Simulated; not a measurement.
# Where the states of NaVF₃ lie

NaVF₃ (space group Pm3̄m, No. 221), a = 4.168 Å. Computed with r²SCAN+U (a plane-wave cutoff of 500 eV and 4 × 6 × 6 k-points). An effective U acts on V d (1.6 eV). Moments: V 2.3 μB, half of them up and half down, so that they cancel. Other orders can lie lower. The curves are smoothed (Gaussian, σ = 0.24 eV). Zero is the top of the valence band.

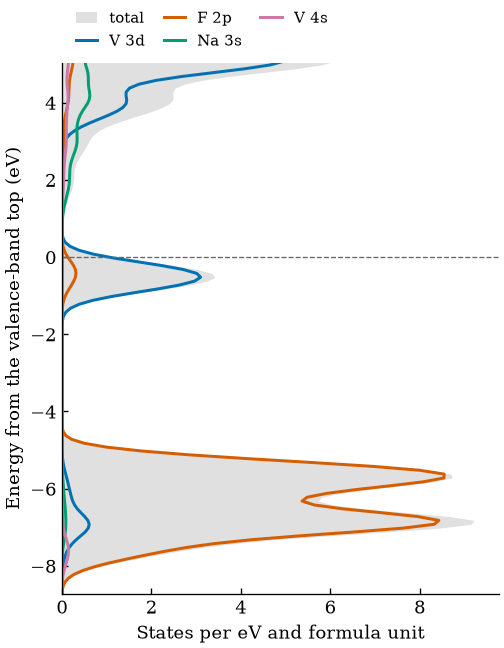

The uppermost 1 eV of the filled states is nearly all V 3d (91 %). Above the gap of 1.2 eV, the first 1.5 eV of empty states are mostly Na 3s (65 %) with V 4s (16 %) and F 2s (12 %). The filled states in the plot form two groups, 3.8 eV from each other: 3 electrons per formula unit between −1.2 and 0.0 eV (V 3d leads) and 18 electrons per formula unit between −8.1 and −5.0 eV (F 2p leads). The tallest filled peak in the plot stands near −6.8 eV and is almost purely F 2p (91 %).

The structure is taken as given: this run doesn't tell whether it is the form that the compound takes at room conditions.

Measured cost: 20 s on 4 threads of AMD EPYC 9R14 (Zen 4), shared host (SCF, states at listed k-points and DOS, r2SCAN+U, spin-polarised, NaVF3, 10 atoms, k-mesh 4×6×6, cutoff 500 eV).
